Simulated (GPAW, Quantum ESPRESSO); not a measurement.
Consider TiZnO3 (R3c).

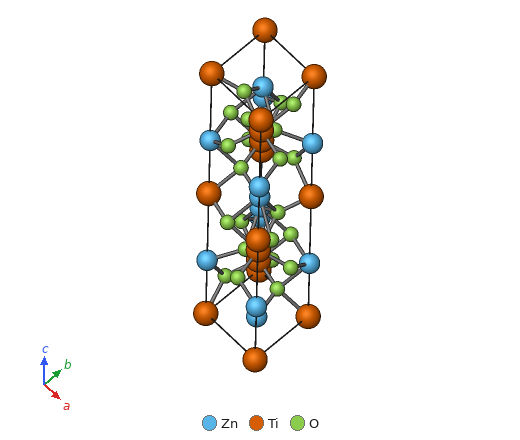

The structure (zinc blue, titanium orange, oxygen green). Bonds to atoms that aren't drawn are left out. Some periodic images of atoms are drawn too.

```
Zn Ti O
1.0
     2.57096    1.48434    4.65057
    -2.57096    1.48434    4.65057
     0.00000   -2.96868    4.65057
Zn Ti O
2 2 6
Direct
  0.72030 0.72030 0.72030
  0.22030 0.22030 0.22030
  0.99899 0.99899 0.99899
  0.49899 0.49899 0.49899
  0.27862 0.89393 0.63770
  0.63770 0.27862 0.89393
  0.89393 0.63770 0.27862
  0.39393 0.77862 0.13770
  0.13770 0.39393 0.77862
  0.77862 0.13770 0.39393
```

Absorber: atom 3, with 3 O at 1.87 Å and 3 O at 2.16 Å (distorted octahedral, site symmetry 3). Method: Quantum ESPRESSO XSpectra, LDA, full core hole (charged cell), 10-atom cell with 5.1 Å between holes, 5×5×5 k points, dipole transitions, Lorentzian half width 0.47 eV up to 4 eV, rising linearly to 4 eV at 25 eV (counted from xe0, 0.6 eV below the zero used here).

What does the Ti K edge look like?

Main maxima up to 30 eV above the zero (height): 2.0 eV (0.42), 4.6 eV (0.31) and 17.8 eV (2.15). A K edge sees empty p states. The first eV above the zero hold little dipole weight, as the lowest empty bands are of d character; the main edge, of 4p character, rises through 0.6 near 10 eV above the zero. The total-energy difference plus the lowest empty eigenvalue puts the zero at 4972.44 eV. One term is added: -22.68 eV, since the hole is spin-paired here and a spin-polarised one costs that much less in the free atom (computed apart). The photon energy is then 4949.76 eV. The tabulated edge of the element is 4966 eV. The functional and the charged cell's background leave an error in such absolute values: in the free atom LDA prices this hole 13.2 eV below PBE (computed apart), and PBE is itself good to a few eV.

The Ti K spectrum (energy from the lowest empty level; intensity scaled to a mean of 1 over the first 20 eV; the points at xe0, where the cut of filled states can leave a spike, are interpolated; polarised curves are means over the symmetry-equivalent atoms):

```csv
E (eV),isotropic,ε ⊥ c,ε ∥ c
-2.0,0.03,0.03,0.03
-0.5,0.06,0.07,0.05
1.0,0.16,0.21,0.08
2.5,0.36,0.45,0.18
4.0,0.23,0.28,0.14
5.5,0.24,0.25,0.21
7.0,0.26,0.25,0.29
8.5,0.45,0.41,0.52
10.0,0.64,0.58,0.75
11.5,0.98,0.84,1.26
13.0,1.49,1.28,1.92
14.5,1.84,1.67,2.20
16.0,2.02,1.95,2.16
17.5,2.14,2.19,2.04
19.0,2.09,2.16,1.95
20.5,1.93,1.96,1.88
22.0,1.80,1.79,1.83
23.5,1.72,1.70,1.76
25.0,1.64,1.62,1.67
26.5,1.57,1.57,1.58
28.0,1.55,1.56,1.53
29.5,1.57,1.61,1.51
31.0,1.63,1.69,1.50
```

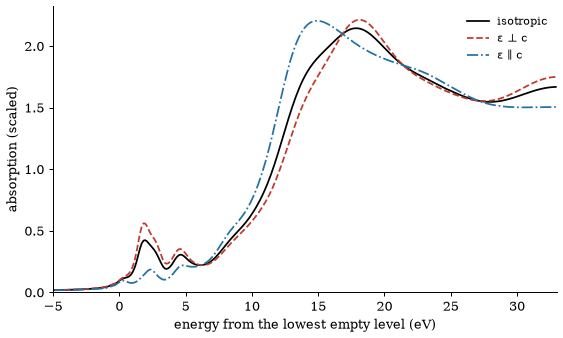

The Ti K edge.

Quadrupole 1s→3d transitions, which feed the pre-edge, are not in the dipole spectrum. The holes are only 5.1 Å apart, so the shape is probably not converged with cell size; no larger cell was run here. The structure is a computed Materials Project entry and may be a hypothetical form.

Measured cost of the runs behind these results (LDA, TiZnO3, 10 atoms, cutoff 47 Ry), on shared hosts:

| program | run | k-mesh | core hole | hardware | wall time |
| --- | --- | --- | --- | --- | --- |
| Quantum ESPRESSO's pw.x | SCF | 6×6×6 | – | 4 MPI ranks of Intel Xeon 6975P-C (Granite Rapids) | 75 s |
| Quantum ESPRESSO's pw.x | SCF | 5×5×5 | FCH | 4 MPI ranks of Intel Xeon 6975P-C (Granite Rapids) | 61 s |
| Quantum ESPRESSO's xspectra.x | a stored spectrum broadened anew | 5×5×5 | FCH | 1 thread of Intel Xeon 6975P-C (Granite Rapids) | 4.1 s |

Each time is that of one step. Some steps read the files of earlier runs, which need not all be listed here.

[Banner, clock and machine lines of the logs are left out without a mark of their own.]

[Logs are printed without paths, hosts, clocks, repeated set-up lines and the standing remarks that a program may print on its own settings, such as how far it seeks lower states.]

[Hosts, paths, dates, database ids (printed as entryN), source tags and the programs' standing remarks are cut or masked in the printed files.]

[Lists of maxima count a maximum above −3 eV only where it reaches 4 % of the highest in the window and stands out from its surroundings by 2 % of it (1.5 % where it reaches 55 %); shoulders and weaker maxima are passed over, and of the rest the first, up to two pre-edge ones and the few strongest are named.]

[This study's Quantum ESPRESSO runs used version 7.5.]
